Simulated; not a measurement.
Geometry relaxation of MnO (part 1 of 2)

The run: geometry relaxation of MnO (P4/nmm, 4 atoms in the cell). Method and program: DFT PBEsol, scalar-relativistic, plane waves, PAW, spin-polarised.

The structure was made by swapping elements on the sites of another compound; it need not be a known phase. It belongs to a series of runs on one base structure; here: Sn -> Mn on all its sites, cell and atoms relaxed. Figures and captions count atoms from 1; the log counts them from 0 in places.

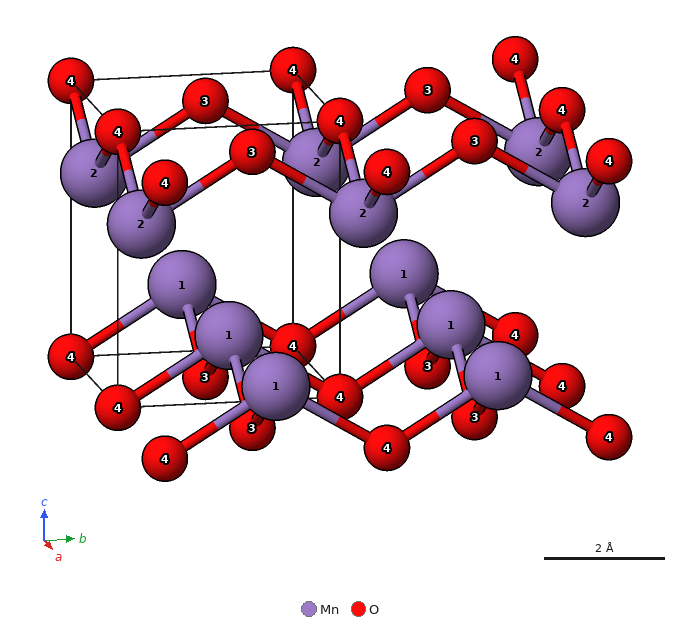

Fig. 1: The starting structure (ball-and-stick view of the cell of the calculation, repeated 2 × 2 × 1, seen slightly off an axis; atoms are numbered from 1 in the order of the input). An atom can appear more than once, as a periodic image. Near neighbours in the periodic cell (some may lie outside the picture): Mn has 4 O at 2.22 Å; O has 4 Mn at 2.22 Å.

Input file
```yaml
crystal:
  lattice:
    - [3.8052939757, 0.0, 0.0]
    - [0.0, 3.8052939757, 0.0]
    - [0.0, 0.0, 4.7534316395]
  atoms:
    - { symbol: Mn, position: [0.0, 0.5, 0.2423994218], spin: 4.38 }
    - { symbol: Mn, position: [0.5, 0.0, 0.7576005782], spin: 4.38 }
    - { symbol: O, position: [0.5, 0.5, 0.0] }
    - { symbol: O, position: [0.0, 0.0, 0.0] }
basis:
  ecutwfc: 420
kpoints:
  mp_grid: { grid: [6, 6, 4] }
hamiltonian:
  xc: pbesol
scf:
  occupations: { method: gaussian, width: 0.1 }
output:
  forces: true
  stress: true
  eigenvalues: true
  populations: true
magnetization:
  spin_polarized: true
relax:
  adjacent_minimum: "off"
  f_tol: 0.05
  max_steps: 60
  cell: { stress_tol: 0.5 }
```

Hardware: 1 thread of Arm Neoverse V2, 24 GiB of memory available, shared host.

Launch command:
```bash
dft run input.yaml --threads 1 --pin off --max-ram 2560MiB --backend cpu --events-out ev --progress --plain --runs-dir out
```

What the program printed
```
Engine: dft, aarch64-unknown-linux-gnu
Pseudopotentials: kind: paw
Pseudopotential: Mn, paw, valence charge 15, recommended cutoff 420 eV (normal), Mn.paw
Pseudopotential: O, paw, valence charge 6, recommended cutoff 420 eV (normal), O.paw
Functional definition: PBEsol
  exchange = pbesol_x
  correlation = pbesol_c
Crystal: 4 atoms, lattice volume = 68.831 Å³
Basis set: ecut = 420 eV, 1335 PW (Γ), exchange–correlation on 54×54×64 points (8 copies of the dense FFT grid, shifted against one another)
Bands: 31, of which v1, the nominal top of the filled ones, is band 21 counted from 1 (20 counted from 0)
Symmetry: 16 space group operations
Space group: P4/nmm (ITA 129), of the structure as read, at distance tolerance 4.1e-5 Å
Magnetic group: BNS 129.411 (UNI 1071), of the structure as read, at distance tolerance 4.1e-5 Å
k-points: 30 of 144
Non-local potential: Mn, projectors of the file, l = 0: 3, l = 1: 2, l = 2: 3, l = 3: 1
Non-local potential: O, projectors of the file, l = 0: 2, l = 1: 2, l = 2: 1
PAW form: soft (Blöchl's): semilocal exchange-correlation on the pseudo side does not see the compensation charge
PAW frozen core: Mn, regenerated for the run's functional, and the local potential with it (the file was generated under x = pbe(κ = 0.804, μ = 0.2195149727645171), c = pbe(β = 0.06672455060314922))
PAW frozen core: O, regenerated for the run's functional, and the local potential with it (the file was generated under x = pbe(κ = 0.804, μ = 0.2195149727645171), c = pbe(β = 0.06672455060314922))
PAW one-centre angular grid: Mn, 590 points (default); XC on 64 Gauss nodes
PAW one-centre angular grid: O, 110 points (default); XC on 64 Gauss nodes
Initial density: superposition of atomic densities (chi_scale 0.1, normalization cell, long waves kept (reshape's long-wave potential 0.18 eV rms))
Starting moments: Σ|m| = 8.76 μB on 2 of 4 sites
Initial wavefunctions: pseudopotential atomic-orbital guess
Functional: x = pbesol(κ = 0.804, μ = 0.12345679012345678), c = pbesol(β = 0.046)
SCF iter   1: F=—  HF=-8857.384739 eV  |F-HF|=—  |Δ(HF+E_count)|=         —  Δρ=1.15e-1 (↑1.15e-1 ↓8.65e-2)  dr2=2.83e1  dr2_m=2.30e-1  M=7.952 μB ∫|m|=8.550 μB  β_m=0.30  ethr=3.10e-3  ⟨swp⟩=5.0  Hψ=6559  notcnv=0
Mixer restart at iter 1: flushing history
preconditioner: auto → Kerker (q_TF=auto, 2.513 Å⁻¹)  [metal: Δε(μ)=0.026 eV  Ē_g=8.322 eV  σ=0.100 eV  W_gap=0.15  n_scr=18 (ndim 8)  ℏωp=22.8 eV  f_vac=0.004  D(μ)=5.36/eV (n_scr^D=64)]
spin=Collinear: Kerker preconditioning applied to the charge; magnetization (m = ρ↑ − ρ↓) channel mixes plain (no charge-response kernel on spin).
SCF iter   2: F=—  HF=-8855.402869 eV  |F-HF|=—  |Δ(HF+E_count)|=    1.98e0  Δρ=3.69e-2 (↑3.69e-2 ↓1.56e-2)  dr2=1.20e0  dr2_m=2.56e-1  M=9.147 μB ∫|m|=9.148 μB  β_m=0.32  ethr=3.10e-3  ⟨swp⟩=3.0  Hψ=4409  notcnv=0  defer=124
SCF iter   3: F=—  HF=-8855.343492 eV  |F-HF|=—  |Δ(HF+E_count)|=   5.94e-2  Δρ=2.23e-2 (↑2.23e-2 ↓1.28e-2)  dr2=4.68e-1  dr2_m=1.15e-1  M=9.281 μB ∫|m|=9.282 μB  β_m=0.61  ethr=2.87e-3  ⟨swp⟩=2.1  Hψ=2730  notcnv=0  defer=113
SCF iter   4: F=—  HF=-8855.313799 eV  |F-HF|=—  |Δ(HF+E_count)|=   2.97e-2  Δρ=4.75e-3 (↑4.66e-3 ↓4.75e-3)  dr2=5.71e-2  dr2_m=1.92e-3  M=9.444 μB ∫|m|=9.447 μB  β_m=0.81  ethr=1.11e-3  ⟨swp⟩=2.2  Hψ=3049  notcnv=0  defer=113
SCF iter   5: F=—  HF=-8855.341035 eV  |F-HF|=—  |Δ(HF+E_count)|=         —  Δρ=3.33e-3 (↑3.33e-3 ↓2.70e-3)  dr2=2.27e-2  dr2_m=3.12e-4  M=9.461 μB ∫|m|=9.468 μB  β_m=0.81  ethr=1.36e-4  ⟨swp⟩=2.5  Hψ=2997  notcnv=0  defer=110
Mixer restart at iter 5: flushing history
SCF iter   6: F=—  HF=-8855.343429 eV  |F-HF|=—  |Δ(HF+E_count)|=   2.39e-3  Δρ=3.32e-3 (↑3.32e-3 ↓1.94e-3)  dr2=1.30e-2  dr2_m=5.67e-4  M=9.457 μB ∫|m|=9.464 μB  β_m=0.65  ethr=5.40e-5  ⟨swp⟩=2.0  Hψ=3490  notcnv=0  defer=110
SCF iter   7: F=—  HF=-8855.340543 eV  |F-HF|=—  |Δ(HF+E_count)|=   2.89e-3  Δρ=8.19e-4 (↑5.97e-4 ↓8.19e-4)  dr2=2.56e-3  dr2_m=3.95e-5  M=9.468 μB ∫|m|=9.475 μB  β_m=0.80  ethr=3.09e-5  ⟨swp⟩=2.5  Hψ=3217  notcnv=0  defer=110
SCF iter   8: F=—  HF=-8855.341018 eV  |F-HF|=—  |Δ(HF+E_count)|=   4.75e-4  Δρ=7.52e-4 (↑7.52e-4 ↓4.93e-4)  dr2=5.34e-4  dr2_m=8.04e-5  M=9.462 μB ∫|m|=9.470 μB  β_m=0.67  ethr=6.10e-6  ⟨swp⟩=2.1  Hψ=2378  notcnv=0  defer=108
SCF iter   9: F=—  HF=-8855.340993 eV  |F-HF|=—  |Δ(HF+E_count)|=   2.55e-5  Δρ=1.65e-4 (↑1.05e-4 ↓1.65e-4)  dr2=8.53e-5  dr2_m=3.75e-6  M=9.468 μB ∫|m|=9.476 μB  β_m=0.84  ethr=1.27e-6  ⟨swp⟩=2.1  Hψ=2576  notcnv=0  defer=108
SCF iter  10: F=—  HF=-8855.341021 eV  |F-HF|=—  |Δ(HF+E_count)|=   2.83e-5  Δρ=1.18e-4 (↑1.18e-4 ↓3.17e-5)  dr2=7.20e-6  dr2_m=1.61e-6  M=9.467 μB ∫|m|=9.475 μB  β_m=0.92  ethr=2.03e-7  ⟨swp⟩=2.0  Hψ=2454  notcnv=0  defer=108
SCF iter  11: F=—  HF=-8855.341022 eV  |F-HF|=—  |Δ(HF+E_count)|=   6.82e-7  Δρ=8.69e-6 (↑8.15e-6 ↓8.69e-6)  dr2=1.17e-7  dr2_m=1.39e-8  M=9.467 μB ∫|m|=9.475 μB  β_m=0.96  ethr=1.71e-8  ⟨swp⟩=2.1  Hψ=2970  notcnv=0  defer=108
SCF iter  12: F=-8855.341022 eV  HF=-8855.341022 eV  |F-HF|=1.02e-8  |Δ(HF+E_count)|=   2.01e-7  Δρ=4.85e-6 (↑4.85e-6 ↓3.27e-6)  dr2=4.41e-8  dr2_m=1.15e-9  M=9.467 μB ∫|m|=9.475 μB  ethr=2.38e-10  ⟨swp⟩=7.4  Hψ=7666  notcnv=0
SCF 1 converged in 12 iterations: F = -8855.341022 eV  dr2 = 4.41e-8
  greatest PAW one-centre occupation: 1.003 electrons in one spin orbital (limit 2), on the Mn atom at site 1 (counted from 0), in its partial waves of l = 1
relax step   1: F+E_penalty+E_count = -8855.34102197 eV  Δ(F+E_penalty+E_count) = +0.000e0 eV  max|allowed force component| = 3.754e0 eV/Å  Δτ_max = 0.0000 Å  P = -18.459 GPa  Ω = 68.831 Å³  (12 SCF iters, dr2 threshold 1.00e-7 eV, accepted)
Crystal: 4 atoms, lattice volume = 65.500 Å³
Basis set: ecut = 420 eV, 1271 PW (Γ), exchange–correlation on 54×54×64 points (8 copies of the dense FFT grid, shifted against one another)
Initial density: handed on by an earlier stage of this run
Starting moments: Σ|m| = 8.76 μB on 2 of 4 sites; this step starts from the density that it was given
Initial wavefunctions: those handed on with the density
iter 1 solved again at ethr=2.40e-3 eV; its pass at ethr=3.10e-3 eV (dr2=1.01e0 eV) is discarded
SCF iter   1: F=—  HF=-8856.942222 eV  |F-HF|=—  |Δ(HF+E_count)|=         —  Δρ=2.47e-2 (↑2.47e-2 ↓1.85e-2)  dr2=1.01e0  dr2_m=8.70e-2  M=9.738 μB ∫|m|=9.738 μB  β_m=0.30  ethr=2.40e-3  ⟨swp⟩=1.0  Hψ=8933  notcnv=0
preconditioner: auto → Kerker (q_TF=auto, 2.534 Å⁻¹)  [metal: Δε(μ)=0.026 eV  Ē_g=9.834 eV  σ=0.100 eV  W_gap=0.14  n_scr=18 (ndim 8)  ℏωp=23.4 eV  f_vac=0.044  D(μ)=3.15/eV (n_scr^D=28)]
spin=Collinear: Kerker preconditioning applied to the charge; magnetization (m = ρ↑ − ρ↓) channel mixes plain (no charge-response kernel on spin).
SCF iter   2: F=—  HF=-8856.848491 eV  |F-HF|=—  |Δ(HF+E_count)|=   9.37e-2  Δρ=1.28e-2 (↑1.22e-2 ↓1.28e-2)  dr2=2.87e-1  dr2_m=3.84e-2  M=9.542 μB ∫|m|=9.542 μB  β_m=0.42  ethr=2.40e-3  ⟨swp⟩=2.0  Hψ=2441  notcnv=0
SCF iter   3: F=—  HF=-8856.828840 eV  |F-HF|=—  |Δ(HF+E_count)|=   1.97e-2  Δρ=6.79e-3 (↑6.79e-3 ↓6.70e-3)  dr2=4.45e-2  dr2_m=1.72e-2  M=9.381 μB ∫|m|=9.381 μB  β_m=0.67  ethr=6.82e-4  ⟨swp⟩=2.5  Hψ=3076  notcnv=0  defer=23
SCF iter   4: F=—  HF=-8856.826058 eV  |F-HF|=—  |Δ(HF+E_count)|=   2.78e-3  Δρ=2.35e-3 (↑2.35e-3 ↓1.52e-3)  dr2=1.58e-3  dr2_m=1.40e-3  M=9.274 μB ∫|m|=9.274 μB  β_m=0.83  ethr=1.06e-4  ⟨swp⟩=2.5  Hψ=3611  notcnv=0  defer=34
SCF iter   5: F=—  HF=-8856.826831 eV  |F-HF|=—  |Δ(HF+E_count)|=   7.73e-4  Δρ=6.85e-4 (↑6.85e-4 ↓4.29e-4)  dr2=3.57e-4  dr2_m=1.02e-4  M=9.243 μB ∫|m|=9.243 μB  β_m=0.92  ethr=3.76e-6  ⟨swp⟩=2.0  Hψ=3392  notcnv=0  defer=34
SCF iter   6: F=—  HF=-8856.827116 eV  |F-HF|=—  |Δ(HF+E_count)|=   2.85e-4  Δρ=5.50e-4 (↑5.50e-4 ↓2.57e-4)  dr2=1.44e-4  dr2_m=6.66e-5  M=9.235 μB ∫|m|=9.235 μB  β_m=0.88  ethr=8.51e-7  ⟨swp⟩=2.2  Hψ=2753  notcnv=0  defer=34
SCF iter   7: F=—  HF=-8856.827151 eV  |F-HF|=—  |Δ(HF+E_count)|=   3.46e-5  Δρ=1.51e-4 (↑1.51e-4 ↓1.08e-4)  dr2=4.59e-5  dr2_m=4.37e-6  M=9.227 μB ∫|m|=9.227 μB  β_m=0.93  ethr=3.42e-7  ⟨swp⟩=2.0  Hψ=2985  notcnv=0  defer=34
SCF iter   8: F=—  HF=-8856.827160 eV  |F-HF|=—  |Δ(HF+E_count)|=   9.37e-6  Δρ=8.32e-5 (↑8.32e-5 ↓6.73e-5)  dr2=1.33e-5  dr2_m=2.04e-6  M=9.224 μB ∫|m|=9.225 μB  β_m=0.96  ethr=1.09e-7  ⟨swp⟩=2.0  Hψ=2226  notcnv=0  defer=34
SCF iter   9: F=—  HF=-8856.827165 eV  |F-HF|=—  |Δ(HF+E_count)|=   4.37e-6  Δρ=3.34e-5 (↑3.34e-5 ↓2.08e-5)  dr2=1.84e-6  dr2_m=2.49e-7  M=9.221 μB ∫|m|=9.222 μB  β_m=0.98  ethr=3.16e-8  ⟨swp⟩=2.0  Hψ=2382  notcnv=0  defer=34
iter 10 did not close the SCF: its close was put off until two iterations running show no level that it waits for move by more than its bar (scf_convergence_deferred on its scf_iter line)
SCF iter  10: F=-8856.827165 eV  HF=-8856.827165 eV  |F-HF|=1.16e-7  |Δ(HF+E_count)|=   1.41e-7  Δρ=1.12e-5 (↑1.12e-5 ↓5.98e-6)  dr2=1.85e-7  dr2_m=7.06e-9  M=9.221 μB ∫|m|=9.221 μB  β_m=0.99  ethr=9.52e-10  ⟨swp⟩=4.7  Hψ=7502  notcnv=0
iter 11 did not close the SCF: its close was put off until two iterations running show no level that it waits for move by more than its bar (scf_convergence_deferred on its scf_iter line)
SCF iter  11: F=-8856.827165 eV  HF=-8856.827165 eV  |F-HF|=1.84e-8  |Δ(HF+E_count)|=   8.92e-9  Δρ=7.96e-6 (↑7.96e-6 ↓2.77e-6)  dr2=3.00e-8  dr2_m=1.07e-8  M=9.221 μB ∫|m|=9.221 μB  β_m=1.00  ethr=4.40e-10  ⟨swp⟩=2.7  Hψ=6036  notcnv=0
SCF iter  12: F=-8856.827165 eV  HF=-8856.827165 eV  |F-HF|=1.65e-9  |Δ(HF+E_count)|=   1.36e-9  Δρ=1.21e-6 (↑1.01e-6 ↓1.21e-6)  dr2=3.02e-9  dr2_m=3.32e-11  M=9.221 μB ∫|m|=9.221 μB  ethr=7.14e-11  ⟨swp⟩=1.9  Hψ=5246  notcnv=0
SCF 2 converged in 12 iterations: F = -8856.827165 eV  dr2 = 3.02e-9
relax step   2: F+E_penalty+E_count = -8856.82716495 eV  Δ(F+E_penalty+E_count) = -1.486e0 eV  max|allowed force component| = 2.179e0 eV/Å  Δτ_max = 0.1916 Å  P = -11.100 GPa  Ω = 65.500 Å³  energy of the carried Pulay correction = +8.567e-3 eV  (12 SCF iters, dr2 threshold 4.00e-7 eV, accepted)
[... from here on the SCF iterations and repeated set-up lines of each step are left out, up to the last step ...]
SCF 3 converged in 10 iterations: F = -8857.495241 eV  dr2 = 2.53e-8
relax step   3: F+E_penalty+E_count = -8857.49524098 eV  Δ(F+E_penalty+E_count) = -6.681e-1 eV  max|allowed force component| = 5.988e-1 eV/Å  Δτ_max = 0.1911 Å  P = -0.503 GPa  Ω = 61.830 Å³  energy of the carried Pulay correction = +1.852e-2 eV  (10 SCF iters, dr2 threshold 4.00e-7 eV, accepted)
SCF 4 converged in 9 iterations: F = -8857.691398 eV  dr2 = 1.91e-7
relax step   4: F+E_penalty+E_count = -8857.69139805 eV  Δ(F+E_penalty+E_count) = -1.962e-1 eV  max|allowed force component| = 5.885e-1 eV/Å  Δτ_max = 0.0806 Å  P = -0.330 GPa  Ω = 60.950 Å³  energy of the carried Pulay correction = +2.099e-2 eV  (9 SCF iters, dr2 threshold 4.00e-7 eV, accepted)
SCF 5 converged in 10 iterations: F = -8857.971386 eV  dr2 = 6.28e-8
relax step   5: F+E_penalty+E_count = -8857.97138608 eV  Δ(F+E_penalty+E_count) = -2.800e-1 eV  max|allowed force component| = 5.143e-1 eV/Å  Δτ_max = 0.1706 Å  P = -2.047 GPa  Ω = 60.861 Å³  energy of the carried Pulay correction = +2.124e-2 eV  (10 SCF iters, dr2 threshold 4.00e-7 eV, accepted)
SCF 6 converged in 11 iterations: F = -8858.138170 eV  dr2 = 4.23e-9
relax step   6: F+E_penalty+E_count = -8858.13816950 eV  Δ(F+E_penalty+E_count) = -1.668e-1 eV  max|allowed force component| = 5.427e-2 eV/Å  Δτ_max = 0.1879 Å  P = -0.728 GPa  Ω = 57.988 Å³  energy of the carried Pulay correction = +2.955e-2 eV  (11 SCF iters, dr2 threshold 4.00e-7 eV, accepted)
SCF 7 converged in 7 iterations: F = -8858.224034 eV  dr2 = 5.46e-8
relax step   7: F+E_penalty+E_count = -8858.22403396 eV  Δ(F+E_penalty+E_count) = -8.586e-2 eV  max|allowed force component| = 4.414e-2 eV/Å  Δτ_max = 0.0222 Å  P = -1.173 GPa  Ω = 54.695 Å³  energy of the carried Pulay correction = +3.956e-2 eV  (7 SCF iters, dr2 threshold 4.00e-7 eV, accepted)
SCF 8 converged in 8 iterations: F = -8858.298866 eV  dr2 = 1.72e-9
relax step   8: F+E_penalty+E_count = -8858.29886573 eV  Δ(F+E_penalty+E_count) = -7.483e-2 eV  max|allowed force component| = 2.095e-2 eV/Å  Δτ_max = 0.0131 Å  P = -0.308 GPa  Ω = 51.090 Å³  energy of the carried Pulay correction = +5.114e-2 eV  (8 SCF iters, dr2 threshold 4.00e-7 eV, accepted)
SCF 9 converged in 8 iterations: F = -8858.327677 eV  dr2 = 7.53e-8
relax step   9: F+E_penalty+E_count = -8858.32767653 eV  Δ(F+E_penalty+E_count) = -2.881e-2 eV  max|allowed force component| = 3.227e-2 eV/Å  Δτ_max = 0.0345 Å  P = -1.795 GPa  Ω = 49.359 Å³  energy of the carried Pulay correction = +5.696e-2 eV  (8 SCF iters, dr2 threshold 4.00e-7 eV, accepted)
SCF 10 converged in 9 iterations: F = -8858.341856 eV  dr2 = 2.27e-8
relax step  10: F+E_penalty+E_count = -8858.34185593 eV  Δ(F+E_penalty+E_count) = -1.418e-2 eV  max|allowed force component| = 8.489e-3 eV/Å  Δτ_max = 0.0155 Å  P = +1.020 GPa  Ω = 45.506 Å³  energy of the carried Pulay correction = +7.053e-2 eV  (9 SCF iters, dr2 threshold 4.00e-7 eV, accepted)
SCF 11 converged in 8 iterations: F = -8858.342499 eV  dr2 = 8.71e-8
relax step  11: F+E_penalty+E_count = -8858.34249914 eV  Δ(F+E_penalty+E_count) = -6.432e-4 eV  max|allowed force component| = 2.376e-2 eV/Å  Δτ_max = 0.0278 Å  P = +0.217 GPa  Ω = 47.438 Å³  energy of the carried Pulay correction = +6.361e-2 eV  (8 SCF iters, dr2 threshold 4.00e-7 eV, accepted)
SCF 12 converged in 8 iterations: F = -8858.334737 eV  dr2 = 3.85e-10
relax step  12: F+E_penalty+E_count = -8858.33473719 eV  Δ(F+E_penalty+E_count) = +7.762e-3 eV  max|allowed force component| = 2.358e-2 eV/Å  Δτ_max = 0.0000 Å  P = -0.051 GPa  Ω = 47.438 Å³  stress off target by 8.16e-1 GPa  SCF on the basis re-selected at this cell (its energy is not comparable with the rows above)  (8 SCF iters)
SCF 13 converged in 8 iterations: F = -8858.339441 eV  dr2 = 1.28e-8
relax step  13: F+E_penalty+E_count = -8858.33944119 eV  Δ(F+E_penalty+E_count) = -4.704e-3 eV  max|allowed force component| = 1.616e-2 eV/Å  Δτ_max = 0.0368 Å  P = -0.039 GPa  Ω = 46.697 Å³  energy of the carried Pulay correction = +2.914e-3 eV  (8 SCF iters, dr2 threshold 4.00e-7 eV, accepted)
iter 1 solved again at ethr=4.14e-8 eV; its pass at ethr=3.10e-3 eV (dr2=1.74e-5 eV) is discarded
SCF iter   1: F=—  HF=-8858.336964 eV  |F-HF|=—  |Δ(HF+E_count)|=         —  Δρ=8.99e-5 (↑8.76e-5 ↓8.99e-5)  dr2=4.89e-6  dr2_m=2.56e-7  M=7.324 μB ∫|m|=7.334 μB  β_m=0.65  ethr=4.14e-8  ⟨swp⟩=3.0  Hψ=11802  notcnv=0
preconditioner: auto → none  [metal: Δε(μ)=0.057 eV  Ē_g=11.477 eV  σ=0.100 eV  W_gap=0.31  n_scr=4 (ndim 8)  ℏωp=27.7 eV  f_vac=0.000  D(μ)=2.73/eV (n_scr^D=30)]
SCF iter   2: F=—  HF=-8858.336963 eV  |F-HF|=—  |Δ(HF+E_count)|=   1.11e-6  Δρ=6.87e-5 (↑6.87e-5 ↓6.59e-5)  dr2=5.95e-6  dr2_m=1.99e-7  M=7.325 μB ∫|m|=7.335 μB  β_m=0.33  ethr=1.16e-8  ⟨swp⟩=2.0  Hψ=2635  notcnv=0
SCF iter   3: F=—  HF=-8858.336964 eV  |F-HF|=—  |Δ(HF+E_count)|=   1.36e-6  Δρ=3.14e-5 (↑3.14e-5 ↓2.83e-5)  dr2=3.59e-7  dr2_m=1.98e-8  M=7.325 μB ∫|m|=7.335 μB  β_m=0.67  ethr=1.16e-8  ⟨swp⟩=2.0  Hψ=2536  notcnv=0
SCF iter   4: F=—  HF=-8858.336967 eV  |F-HF|=—  |Δ(HF+E_count)|=   2.88e-6  Δρ=5.10e-6 (↑5.10e-6 ↓5.08e-6)  dr2=3.49e-8  dr2_m=1.65e-9  M=7.325 μB ∫|m|=7.335 μB  β_m=0.65  ethr=8.55e-10  ⟨swp⟩=2.0  Hψ=2649  notcnv=0
SCF iter   5: F=—  HF=-8858.336967 eV  |F-HF|=—  |Δ(HF+E_count)|=   2.75e-8  Δρ=4.52e-6 (↑4.52e-6 ↓2.54e-6)  dr2=5.62e-9  dr2_m=3.94e-9  M=7.325 μB ∫|m|=7.335 μB  β_m=0.62  ethr=8.30e-11  ⟨swp⟩=2.0  Hψ=3022  notcnv=0
SCF iter   6: F=—  HF=-8858.336967 eV  |F-HF|=—  |Δ(HF+E_count)|=   5.92e-9  Δρ=1.02e-6 (↑5.38e-7 ↓1.02e-6)  dr2=5.06e-10  dr2_m=1.42e-10  M=7.325 μB ∫|m|=7.335 μB  β_m=0.79  ethr=1.34e-11  ⟨swp⟩=2.3  Hψ=2756  notcnv=0
SCF iter   7: F=-8858.336967 eV  HF=-8858.336967 eV  |F-HF|=1.33e-9  |Δ(HF+E_count)|=   2.74e-9  Δρ=1.03e-6 (↑1.00e-6 ↓1.03e-6)  dr2=1.53e-9  dr2_m=5.88e-11  M=7.325 μB ∫|m|=7.335 μB  ethr=1.20e-12  ⟨swp⟩=2.0  Hψ=5283  notcnv=0
SCF 14 converged in 7 iterations: F = -8858.336967 eV  dr2 = 1.53e-9
relax step  14: F+E_penalty+E_count = -8858.33696706 eV  Δ(F+E_penalty+E_count) = +2.474e-3 eV  max|allowed force component| = 1.623e-2 eV/Å  Δτ_max = 0.0000 Å  P = -0.123 GPa  Ω = 46.697 Å³  stress off target by 1.64e-1 GPa  SCF on the basis re-selected at this cell (its energy is not comparable with the rows above)  (7 SCF iters)
```

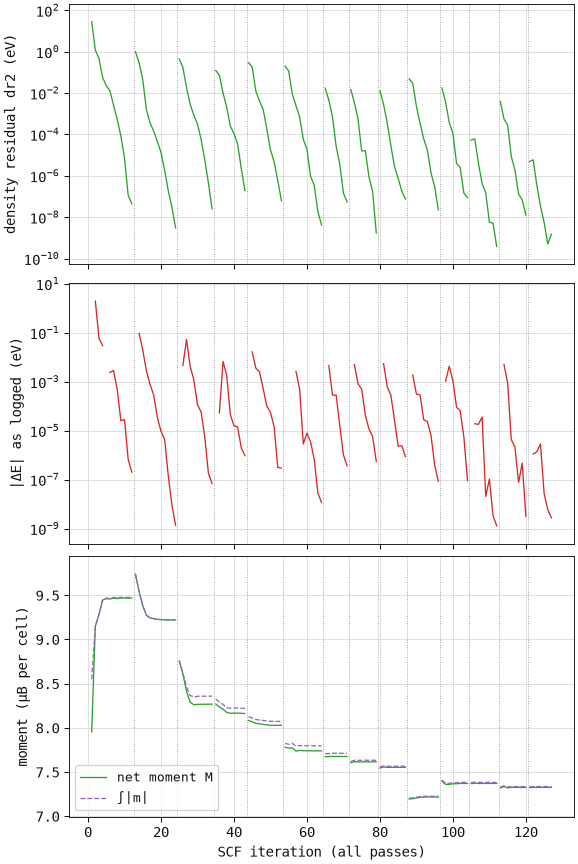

Fig. 2: Convergence of the self-consistent field: density residual dr2, size of the energy change and magnetic moment against the SCF iteration. The dotted lines part the SCF passes of the relaxation: geometry steps, rejected trials and re-solves on a re-selected basis. The 14 passes take 7 to 12 iterations each, 127 in all. The net moment goes from 8.0 to 7.3 μB per cell, with excursions between 7.2 and 9.7 on the way.

Timing: the PBEsol cell relaxation behind this (4 atoms in its input) needed 2.2 min of wall time on one thread of Arm Neoverse V2. The machine was shared, so the time is rough. The program was a development build.
